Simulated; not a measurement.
Geometry relaxation, with input and output: Al

System: Al (3 atoms in the cell).
Method: DFT PBE, scalar-relativistic, plane waves, PAW, no spin polarisation.

The structure was made by a generator, so it may or may not be a known phase.

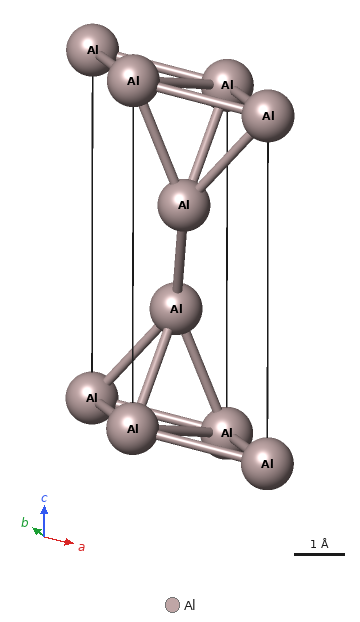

**Figure 1.** The starting structure (ball-and-stick view of the cell of the calculation, seen slightly off an axis).

Input
```yaml
crystal:
  lattice:
    - [2.8566240533, -0.084422523, -0.1367272612]
    - [-1.3446704653, 2.5191284853, 0.1119252459]
    - [-1.1232847174, -0.9674721335, 7.0719818947]
  atoms:
    - { symbol: Al, position: [0.5561493312, 0.7800876417, 0.3323276709] }
    - { symbol: Al, position: [0.4438506688, 0.2199123583, 0.6676723291] }
    - { symbol: Al, position: [0.0, 0.0, 0.0] }
basis:
  ecutwfc: 420
kpoints:
  mp_grid: { grid: [18, 18, 8] }
hamiltonian:
  xc: pbe
scf:
  occupations: { method: fermi_dirac, width: 0.15 }
output:
  forces: true
  stress: true
  eigenvalues: true
relax:
  adjacent_minimum: "off"
  f_tol: 0.001
  max_steps: 60
  cell: { stress_tol: 0.01 }
```

Launch command:
```bash
dft run input.yaml --threads 1 --pin off --max-ram 2560MiB --backend cpu --events-out ev --progress --plain --runs-dir out
```

Output
```
Engine: dft, aarch64-unknown-linux-gnu
Pseudopotentials: kind: paw
Pseudopotential: Al, paw, valence charge 3, recommended cutoff 420 eV (normal), Al.paw
Functional definition: PBE
  parameter kappa = 0.804
  parameter beta = 0.06672455060314922
  exchange = pbe_x(kappa = kappa, mu = beta*pi^2/3)
  correlation = pbe_c(beta = beta)
Crystal: 3 atoms, lattice volume = 49.844 Å³
Basis set: ecut = 420 eV, 983 PW (Γ), exchange–correlation on 40×40×100 points (8 copies of the dense FFT grid, shifted against one another)
Bands: 9, of which v1, the nominal top of the filled ones, is band 5 counted from 1 (4 counted from 0)
Symmetry: 2 space group operations
Space group: P-1 (ITA 2), of the structure as read, at distance tolerance 3.7e-5 Å
k-points: 1300 of 2592
Non-local potential: Al, projectors of the file, l = 0: 2, l = 1: 2, l = 2: 1
PAW form: soft (Blöchl's): semilocal exchange-correlation on the pseudo side does not see the compensation charge
PAW one-centre angular grid: Al, 110 points (default); XC on 64 Gauss nodes
Initial density: superposition of atomic densities (neutral atoms: chi_scale 0, normalization atom), corrected by the library's trained network
Initial wavefunctions: pseudopotential atomic-orbital guess
Functional: x = pbe(κ = 0.804, μ = 0.2195149727645171), c = pbe(β = 0.06672455060314922)
SCF iter   1: F=—  HF=-1612.496948 eV  |F-HF|=—  |Δ(HF+E_count)|=         —  Δρ=1.42e-3  dr2=1.27e-3  ethr=1.77e-3  ⟨swp⟩=5.4  Hψ=90561  notcnv=0
preconditioner: auto → none  [metal: Δε(μ)=0.001 eV  Ē_g=8.083 eV  σ=0.150 eV  W_gap=0.00  n_scr=4 (ndim 8)  ℏωp=15.8 eV  f_vac=0.000  D(μ)=1.24/eV (n_scr^D=4)  sad-step TF]
SCF iter   2: F=—  HF=-1612.496828 eV  |F-HF|=—  |Δ(HF+E_count)|=   1.19e-4  Δρ=8.92e-4  dr2=5.14e-4  ethr=1.42e-5  ⟨swp⟩=1.2  Hψ=22421  notcnv=0
SCF iter   3: F=—  HF=-1612.496724 eV  |F-HF|=—  |Δ(HF+E_count)|=   1.05e-4  Δρ=4.60e-5  dr2=8.28e-7  ethr=5.71e-6  ⟨swp⟩=1.7  Hψ=14205  notcnv=0
SCF iter   4: F=—  HF=-1612.496724 eV  |F-HF|=—  |Δ(HF+E_count)|=   7.39e-7  Δρ=9.59e-6  dr2=4.56e-8  ethr=9.20e-9  ⟨swp⟩=2.2  Hψ=17708  notcnv=0
SCF iter   5: F=—  HF=-1612.496724 eV  |F-HF|=—  |Δ(HF+E_count)|=   6.83e-8  Δρ=7.79e-6  dr2=3.06e-7  ethr=5.07e-10  ⟨swp⟩=2.6  Hψ=17952  notcnv=0
SCF iter   6: F=-1612.496724 eV  HF=-1612.496724 eV  |F-HF|=3.10e-8  |Δ(HF+E_count)|=   4.28e-8  Δρ=2.93e-6  dr2=3.39e-8  ethr=5.07e-10  ⟨swp⟩=2.3  Hψ=39852  notcnv=0
SCF 1 converged in 6 iterations: F = -1612.496724 eV  dr2 = 3.39e-8
  greatest PAW one-centre occupation: 0.452 electrons in one spin orbital (limit 2), on the Al atom at site 2 (counted from 0), in its partial waves of l = 0
relax step   1: F+E_penalty+E_count = -1612.49672436 eV  Δ(F+E_penalty+E_count) = +0.000e0 eV  max|allowed force component| = 2.910e-3 eV/Å  Δτ_max = 0.0000 Å  P = +0.060 GPa  Ω = 49.844 Å³  (6 SCF iters, dr2 threshold 1.00e-7 eV, accepted)
Crystal: 3 atoms, lattice volume = 49.892 Å³
Initial density: handed on by an earlier stage of this run
Initial wavefunctions: those handed on with the density
iter 1 solved again at ethr=2.15e-7 eV; its pass at ethr=3.10e-3 eV (dr2=1.93e-5 eV) is discarded
SCF iter   1: F=—  HF=-1612.496928 eV  |F-HF|=—  |Δ(HF+E_count)|=         —  Δρ=1.86e-4  dr2=1.98e-5  ethr=2.15e-7  ⟨swp⟩=2.5  Hψ=91432  notcnv=0
preconditioner: auto → none  [metal: Δε(μ)=0.001 eV  Ē_g=8.081 eV  σ=0.150 eV  W_gap=0.00  n_scr=4 (ndim 8)  ℏωp=15.8 eV  f_vac=0.000  D(μ)=1.25/eV (n_scr^D=4)]
SCF iter   2: F=—  HF=-1612.496924 eV  |F-HF|=—  |Δ(HF+E_count)|=   3.98e-6  Δρ=7.79e-5  dr2=3.32e-6  ethr=2.15e-7  ⟨swp⟩=1.0  Hψ=11700  notcnv=0
SCF iter   3: F=—  HF=-1612.496923 eV  |F-HF|=—  |Δ(HF+E_count)|=   8.24e-7  Δρ=9.24e-6  dr2=3.34e-7  ethr=3.69e-8  ⟨swp⟩=1.4  Hψ=13648  notcnv=0
SCF iter   4: F=-1612.496923 eV  HF=-1612.496923 eV  |F-HF|=9.17e-8  |Δ(HF+E_count)|=   3.61e-8  Δρ=6.28e-6  dr2=1.06e-7  ethr=2.28e-9  ⟨swp⟩=3.7  Hψ=32763  notcnv=0
SCF 2 converged in 4 iterations: F = -1612.496923 eV  dr2 = 1.06e-7
relax step   2: F+E_penalty+E_count = -1612.49692264 eV  Δ(F+E_penalty+E_count) = -1.983e-4 eV  max|allowed force component| = 2.810e-3 eV/Å  Δτ_max = 0.0016 Å  P = -0.015 GPa  Ω = 49.892 Å³  energy of the carried Pulay correction = -2.058e-5 eV  (4 SCF iters, dr2 threshold 2.05e-7 eV, accepted)
Crystal: 3 atoms, lattice volume = 49.803 Å³
iter 1 solved again at ethr=7.11e-7 eV; its pass at ethr=3.10e-3 eV (dr2=6.40e-5 eV) is discarded
SCF iter   1: F=—  HF=-1612.497041 eV  |F-HF|=—  |Δ(HF+E_count)|=         —  Δρ=3.37e-4  dr2=6.58e-5  ethr=7.11e-7  ⟨swp⟩=2.4  Hψ=92668  notcnv=0
preconditioner: auto → none  [metal: Δε(μ)=0.001 eV  Ē_g=8.095 eV  σ=0.150 eV  W_gap=0.00  n_scr=4 (ndim 8)  ℏωp=15.8 eV  f_vac=0.000  D(μ)=1.25/eV (n_scr^D=4)]
SCF iter   2: F=—  HF=-1612.497034 eV  |F-HF|=—  |Δ(HF+E_count)|=   6.72e-6  Δρ=1.65e-4  dr2=4.00e-5  ethr=7.11e-7  ⟨swp⟩=1.7  Hψ=13649  notcnv=0
SCF iter   3: F=—  HF=-1612.497048 eV  |F-HF|=—  |Δ(HF+E_count)|=   1.37e-5  Δρ=1.67e-4  dr2=1.32e-4  ethr=4.44e-7  ⟨swp⟩=1.9  Hψ=15033  notcnv=0  recentre
SCF iter   4: F=—  HF=-1612.497028 eV  |F-HF|=—  |Δ(HF+E_count)|=   2.03e-5  Δρ=1.53e-5  dr2=9.86e-8  ethr=4.44e-7  ⟨swp⟩=1.9  Hψ=14165  notcnv=0
SCF iter   5: F=—  HF=-1612.497028 eV  |F-HF|=—  |Δ(HF+E_count)|=   7.37e-8  Δρ=2.71e-6  dr2=4.04e-9  ethr=3.98e-10  ⟨swp⟩=4.9  Hψ=59383  notcnv=0
SCF iter   6: F=-1612.497028 eV  HF=-1612.497028 eV  |F-HF|=3.41e-12  |Δ(HF+E_count)|=  5.35e-10  Δρ=3.66e-7  dr2=5.57e-11  ethr=4.48e-11  ⟨swp⟩=1.6  Hψ=35163  notcnv=0
SCF 3 converged in 6 iterations: F = -1612.497028 eV  dr2 = 5.57e-11
relax step   3: F+E_penalty+E_count = -1612.49702754 eV  Δ(F+E_penalty+E_count) = -1.049e-4 eV  max|allowed force component| = 3.679e-3 eV/Å  Δτ_max = 0.0054 Å  P = +0.124 GPa  Ω = 49.803 Å³  energy of the carried Pulay correction = +1.747e-5 eV  (6 SCF iters, dr2 threshold 3.58e-8 eV, accepted)
Crystal: 3 atoms, lattice volume = 49.884 Å³
iter 1 solved again at ethr=1.32e-7 eV; its pass at ethr=3.10e-3 eV (dr2=1.19e-5 eV) is discarded
SCF iter   1: F=—  HF=-1612.497038 eV  |F-HF|=—  |Δ(HF+E_count)|=         —  Δρ=9.23e-5  dr2=1.22e-5  ethr=1.32e-7  ⟨swp⟩=2.5  Hψ=91218  notcnv=0
preconditioner: auto → none  [metal: Δε(μ)=0.007 eV  Ē_g=8.086 eV  σ=0.150 eV  W_gap=0.01  n_scr=4 (ndim 8)  ℏωp=15.8 eV  f_vac=0.000  D(μ)=1.25/eV (n_scr^D=4)]
SCF iter   2: F=—  HF=-1612.497040 eV  |F-HF|=—  |Δ(HF+E_count)|=   2.89e-6  Δρ=8.58e-5  dr2=3.41e-5  ethr=1.32e-7  ⟨swp⟩=1.9  Hψ=14881  notcnv=0
SCF iter   3: F=—  HF=-1612.497036 eV  |F-HF|=—  |Δ(HF+E_count)|=   4.90e-6  Δρ=3.53e-5  dr2=2.97e-6  ethr=1.32e-7  ⟨swp⟩=1.9  Hψ=14365  notcnv=0
SCF iter   4: F=—  HF=-1612.497035 eV  |F-HF|=—  |Δ(HF+E_count)|=   6.04e-7  Δρ=6.94e-6  dr2=8.52e-8  ethr=3.30e-8  ⟨swp⟩=1.3  Hψ=12834  notcnv=0
SCF iter   5: F=-1612.497035 eV  HF=-1612.497035 eV  |F-HF|=7.39e-10  |Δ(HF+E_count)|=   2.27e-8  Δρ=9.59e-7  dr2=8.89e-10  ethr=7.77e-10  ⟨swp⟩=3.5  Hψ=35135  notcnv=0
SCF 4 converged in 5 iterations: F = -1612.497035 eV  dr2 = 8.89e-10
relax step   4: F+E_penalty+E_count = -1612.49703497 eV  Δ(F+E_penalty+E_count) = -7.428e-6 eV  max|allowed force component| = 1.337e-3 eV/Å  Δτ_max = 0.0012 Å  P = -0.001 GPa  Ω = 49.884 Å³  energy of the carried Pulay correction = -1.705e-5 eV  (5 SCF iters, dr2 threshold 6.99e-8 eV, accepted)
Crystal: 3 atoms, lattice volume = 49.883 Å³
iter 1 solved again at ethr=6.25e-9 eV; its pass at ethr=3.10e-3 eV (dr2=5.63e-7 eV) is discarded
SCF iter   1: F=—  HF=-1612.497035 eV  |F-HF|=—  |Δ(HF+E_count)|=         —  Δρ=1.81e-5  dr2=5.68e-7  ethr=6.25e-9  ⟨swp⟩=2.3  Hψ=89371  notcnv=0
preconditioner: auto → none  [metal: Δε(μ)=0.006 eV  Ē_g=8.086 eV  σ=0.150 eV  W_gap=0.01  n_scr=4 (ndim 8)  ℏωp=15.8 eV  f_vac=0.000  D(μ)=1.25/eV (n_scr^D=4)]
SCF iter   2: F=—  HF=-1612.497036 eV  |F-HF|=—  |Δ(HF+E_count)|=   1.11e-6  Δρ=1.85e-5  dr2=1.65e-6  ethr=6.25e-9  ⟨swp⟩=2.5  Hψ=18111  notcnv=0
SCF iter   3: F=—  HF=-1612.497036 eV  |F-HF|=—  |Δ(HF+E_count)|=   2.44e-7  Δρ=6.23e-6  dr2=7.13e-8  ethr=6.25e-9  ⟨swp⟩=1.9  Hψ=14213  notcnv=0
SCF iter   4: F=—  HF=-1612.497036 eV  |F-HF|=—  |Δ(HF+E_count)|=   1.09e-8  Δρ=1.71e-6  dr2=1.44e-9  ethr=7.92e-10  ⟨swp⟩=1.5  Hψ=13319  notcnv=0
SCF iter   5: F=-1612.497036 eV  HF=-1612.497036 eV  |F-HF|=9.32e-12  |Δ(HF+E_count)|=  1.25e-10  Δρ=3.11e-7  dr2=4.58e-11  ethr=1.24e-12  ⟨swp⟩=3.0  Hψ=40887  notcnv=0
SCF 5 converged in 5 iterations: F = -1612.497036 eV  dr2 = 4.58e-11
relax step   5: F+E_penalty+E_count = -1612.49703600 eV  Δ(F+E_penalty+E_count) = -1.029e-6 eV  max|allowed force component| = 1.761e-4 eV/Å  Δτ_max = 0.0005 Å  P = +0.000 GPa  Ω = 49.883 Å³  energy of the carried Pulay correction = -1.659e-5 eV  (5 SCF iters, dr2 threshold 1.12e-10 eV, accepted)
Initial wavefunctions: pseudopotential atomic-orbital guess (no wavefunctions were taken with the density)
iter 1 solved again at ethr=1.44e-8 eV; its pass at ethr=3.10e-3 eV (dr2=1.30e-6 eV) is discarded
SCF iter   1: F=—  HF=-1612.497054 eV  |F-HF|=—  |Δ(HF+E_count)|=         —  Δρ=6.45e-6  dr2=5.05e-9  ethr=1.44e-8  ⟨swp⟩=3.1  Hψ=126835  notcnv=0
SCF iter   2: F=—  HF=-1612.497055 eV  |F-HF|=—  |Δ(HF+E_count)|=   9.89e-7  Δρ=3.48e-6  dr2=5.43e-9  ethr=5.61e-11  ⟨swp⟩=2.2  Hψ=19501  notcnv=0
SCF iter   3: F=—  HF=-1612.497055 eV  |F-HF|=—  |Δ(HF+E_count)|=   1.85e-9  Δρ=2.40e-6  dr2=2.29e-9  ethr=5.61e-11  ⟨swp⟩=1.9  Hψ=14117  notcnv=0
SCF iter   4: F=—  HF=-1612.497055 eV  |F-HF|=—  |Δ(HF+E_count)|=  8.74e-10  Δρ=1.79e-6  dr2=7.13e-10  ethr=2.54e-11  ⟨swp⟩=1.8  Hψ=13881  notcnv=0
SCF iter   5: F=—  HF=-1612.497055 eV  |F-HF|=—  |Δ(HF+E_count)|=   1.34e-9  Δρ=6.67e-7  dr2=5.06e-11  ethr=7.93e-12  ⟨swp⟩=1.7  Hψ=14944  notcnv=0
SCF iter   6: F=—  HF=-1612.497055 eV  |F-HF|=—  |Δ(HF+E_count)|=  2.31e-10  Δρ=1.80e-7  dr2=4.81e-12  ethr=1.00e-12  ⟨swp⟩=1.7  Hψ=14770  notcnv=0
SCF iter   7: F=-1612.497055 eV  HF=-1612.497055 eV  |F-HF|=2.27e-13  |Δ(HF+E_count)|=  1.59e-11  Δρ=4.74e-8  dr2=9.91e-13  ethr=1.00e-12  ⟨swp⟩=4.0  Hψ=36054  notcnv=0
SCF 6 converged in 7 iterations: F = -1612.497055 eV  dr2 = 9.91e-13
relax step   6: F+E_penalty+E_count = -1612.49705499 eV  Δ(F+E_penalty+E_count) = -1.900e-5 eV  max|allowed force component| = 1.770e-4 eV/Å  Δτ_max = 0.0000 Å  P = +0.001 GPa  Ω = 49.883 Å³  stress off target by 5.88e-3 GPa  SCF on the basis re-selected at this cell (its energy is not comparable with the rows above)  (7 SCF iters)
```

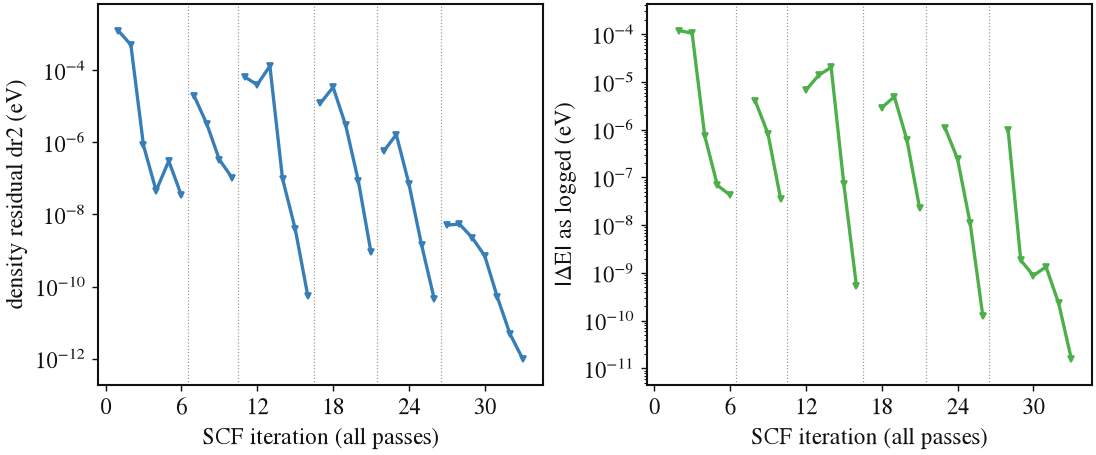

**Figure 2.** Convergence of the self-consistent field: density residual dr2 and size of the energy change against the SCF iteration. The dotted lines part the SCF passes of the relaxation: geometry steps, rejected trials and re-solves on a re-selected basis. The 6 passes take 4 to 7 iterations each, 33 in all.

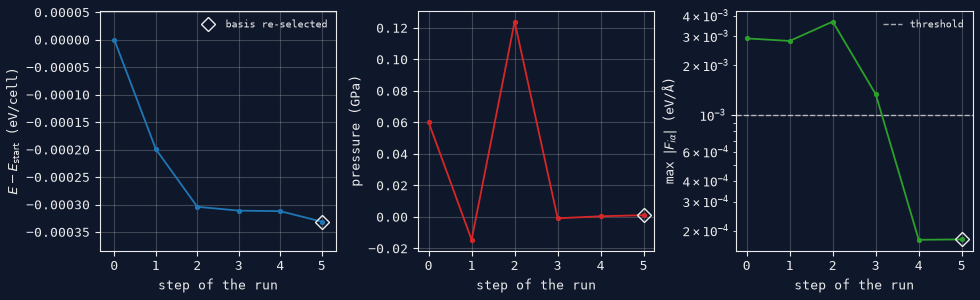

**Figure 3.** Progress of the relaxation, step by step (the first geometry is step 0 here and step 1 in the log).

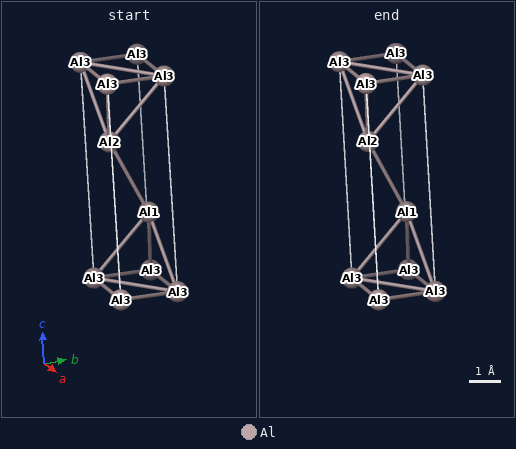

**Figure 4.** Before (left) and after (right) the relaxation, at one scale (ball-and-stick view of the cell of the calculation, seen slightly off an axis). The energy falls by 0.3 meV per cell of the calculation in 4 geometry steps. Largest force component: 0.0029 eV/Å at the start, 0.00018 eV/Å at the end. Pressure: 0.06 GPa at the start and 0.00 GPa at the end. The largest moves relative to the cell, 0.006 Å, are those of Al1 and Al2. The drawn cell changes as follows: a 2.861 → 2.858 Å (−0.1 %), b 2.858 → 2.857 Å (0.0 %), c 7.226 → 7.244 Å (+0.2 %), α 90.4° → 90.0°, γ 119.8° → 120.0°; the volume changes by +0.1 %. Among the contacts that change: Al1–Al2 2.868 → 2.884 Å, Al1–Al3 2.855 → 2.866 Å, Al1–Al1 2.866 → 2.858 Å. The space group (tolerance 0.01 Å) goes from P-1 (No. 2) to R-3m (No. 166). A last SCF at the same geometry on a re-selected plane-wave basis shifts the energy by next to nothing (0.0 meV per cell of the calculation). (Atoms are counted from 1 in the order of the input.)

```
basis re-selected at this cell: Δ(F+E_penalty+E_count) = -1.900e-5 eV, ΔP = +0.001 GPa vs the last step (what re-selecting the basis moved, of the pressure what is left beyond the Pulay correction that the steps carried, after the strain that the cell walked since its last selection, with what the two solves' SCF thresholds leave and, on support functions, any second-order correction that the steps lacked; it is no measure of the basis error at this ecutwfc). This SCF's stress stands 5.88e-3 GPa from its target on what of the cell is left free (relax.cell.stress_tol is 1.00e-2 GPa) and its largest allowed force component is 1.77e-4 eV/Å (relax.f_tol is 1.00e-3 eV/Å): within both
SCF converged after 7 iterations
Free energy (F): -1612.497055 eV
Harris-Foulkes:  -1612.497055 eV  (|F-HF|=2.27e-13)
Internal energy: -1612.404623 eV  (E = F + TS)
E sigma→0 (E₀):  -1612.450839 eV
Entropy (-TS):   -0.092432 eV (-30.811 meV/atom)
Fermi energy:    7.840315 eV
--- Per-component energies (eV) ---
  E_band       = 31.262355
  E_kinetic    = 67.932658
  E_local      = 29.280786  (includes V_loc(G=0)·N_el)
  E_nonlocal   = 31.071979
  E_hartree    = 0.296553
  E_xc         = -119.046811
  E_vxc        = -86.663428  (∫ρ·V_xc dr)
  E_paw        = -1401.971917  (= ΣΔE_a)
  E_vpaw       = -10.952739  (= ΣTr[D̂ρ^β])
  E_aug_tail   = -0.000007  (compensation charges beyond the density's cutoff)
  E_ewald      = -219.967865
  E_smearing   = -0.092432  (= −TS)
  E_closure    = 0.000000  (closes the sum)
  Σ components = -1612.497055   (vs F -1612.497055, Δ=0.00e0)
--- Forces (eV/Å), atoms counted from 1 ---
  atom   1  Al    -0.00002657     0.00013088     0.00017700
  atom   2  Al     0.00002657    -0.00013088    -0.00017700
  atom   3  Al     0.00000000     0.00000000     0.00000000
  max |Σ_I F_I| component: 0.00e0 eV/Å
--- Stress (GPa, compression-positive) ---
        0.001761      -0.001621       0.000014
       -0.001621       0.000817       0.004761
        0.000014       0.004761       0.000777
  P = ⅓ Tr σ = 0.0011 GPa (0.011 kbar)
--- Band table (eV; the first three rows and the last of 1300) ---
  k-point 0: bands = ["-3.2122", "-0.2848", "-0.2498", "8.2308", "8.2572", "18.8272", "18.8343", "18.9341", "18.9414"]
  k-point 1: bands = ["-3.1657", "-0.9523", "0.5053", "6.9013", "9.6597", "18.7099", "18.7167", "19.0602", "19.1195"]
  k-point 2: bands = ["-3.0265", "-1.5482", "1.3636", "5.6345", "11.1440", "17.5532", "18.6177", "18.6241", "19.1205"]
  k-point 1299: bands = ["2.9882", "3.0159", "3.7383", "4.2300", "7.4262", "8.1718", "10.2081", "10.7172", "13.5106"]
--- Relaxed structure (5 steps of the walk, 5 accepted, 1 SCFs on fresh bases) ---
  F+E_penalty+E_count = -1612.49705499 eV   max|allowed force component| = 1.770e-4 eV/Å   (the final SCF, on the basis selected at the relaxed cell)
  cell:  # Å, volume = 49.8827 Å³
    - [2.853248010651131, -0.0887678911787822, -0.1372756586422699]
    - [-1.3465711904350846, 2.517339941634927, 0.12062571759819216]
    - [-1.1199826323261042, -0.940743978440533, 7.09435003389429]
  atoms:
    - { symbol: Al, position: [0.5549914411243099, 0.7775036150565345, 0.3323118231334531] }
    - { symbol: Al, position: [0.44500855887569013, 0.22249638494346557, 0.6676881768665469] }
    - { symbol: Al, position: [0.0, 0.0, 0.0] }
```

Trajectory as extended XYZ (Å, eV, eV/Å), 6 frames, from step=1 to step=6
```
3
Lattice="2.8566 -0.0844 -0.1367 -1.3447 2.5191 0.1119 -1.1233 -0.9675 7.0720" Properties=species:S:1:pos:R:3:forces:R:3 step=1 energy=-1612.49672 pressure_GPa=0.06
Al    0.1664    1.5967    2.3615    0.0003  -0.0029  -0.0002
Al    0.2222   -0.1294    4.6857   -0.0003   0.0029   0.0002
Al    0.0000    0.0000    0.0000    0.0000   0.0000   0.0000
3
Lattice="2.8558 -0.0869 -0.1370 -1.3463 2.5189 0.1150 -1.1219 -0.9578 7.0842" Properties=species:S:1:pos:R:3:forces:R:3 step=2 energy=-1612.49692 pressure_GPa=-0.01
Al    0.1647    1.5968    2.3677    0.0009  -0.0028   0.0003
Al    0.2229   -0.1226    4.6945   -0.0009   0.0028  -0.0003
Al    0.0000    0.0000    0.0000    0.0000   0.0000   0.0000
3
Lattice="2.8511 -0.0898 -0.1371 -1.3465 2.5156 0.1203 -1.1182 -0.9402 7.0949" Properties=species:S:1:pos:R:3:forces:R:3 step=3 energy=-1612.49703 pressure_GPa=0.12
Al    0.1642    1.5931    2.3757   -0.0008   0.0010  -0.0037
Al    0.2221   -0.1076    4.7024    0.0008  -0.0010   0.0037
Al    0.0000    0.0000    0.0000    0.0000   0.0000   0.0000
3
Lattice="2.8532 -0.0887 -0.1373 -1.3465 2.5171 0.1207 -1.1201 -0.9406 7.0950" Properties=species:S:1:pos:R:3:forces:R:3 step=4 energy=-1612.49704 pressure_GPa=-0.00
Al    0.1643    1.5957    2.3752    0.0001  -0.0005   0.0013
Al    0.2223   -0.1079    4.7032   -0.0001   0.0005  -0.0013
Al    0.0000    0.0000    0.0000    0.0000   0.0000   0.0000
3
Lattice="2.8532 -0.0888 -0.1373 -1.3466 2.5173 0.1206 -1.1200 -0.9407 7.0944" Properties=species:S:1:pos:R:3:forces:R:3 step=5 energy=-1612.49704 pressure_GPa=0.00
Al    0.1644    1.5954    2.3751    0.0000   0.0001   0.0002
Al    0.2223   -0.1075    4.7026    0.0000  -0.0001  -0.0002
Al    0.0000    0.0000    0.0000    0.0000   0.0000   0.0000
3
Lattice="2.8532 -0.0888 -0.1373 -1.3466 2.5173 0.1206 -1.1200 -0.9407 7.0944" Properties=species:S:1:pos:R:3:forces:R:3 step=6 energy=-1612.49706 pressure_GPa=0.00
Al    0.1644    1.5954    2.3751    0.0000   0.0001   0.0002
Al    0.2223   -0.1075    4.7026    0.0000  -0.0001  -0.0002
Al    0.0000    0.0000    0.0000    0.0000   0.0000   0.0000
```

Summary

- outcome: converged
- space group (tolerance 0.01 Å): P-1 (2) → R-3m (166)
- electrons treated: 9
- free energy: −1612.4971 eV
- Fermi energy: 7.840 eV
- gap on the k-point mesh: none (metallic)
- pressure: 0.00 GPa
- final volume: 49.88 Å³
- largest force (length of the vector) at the end: under 0.001 eV/Å
- final cell: a = 2.858 Å, b = 2.857 Å, c = 7.244 Å, α = 90.01°, β = 101.38°, γ = 119.99°
- hardware: 1 thread of Arm Neoverse V2, 24 GiB of memory available, shared host
- wall time: 2.9 min
- peak memory: 0.9 GiB
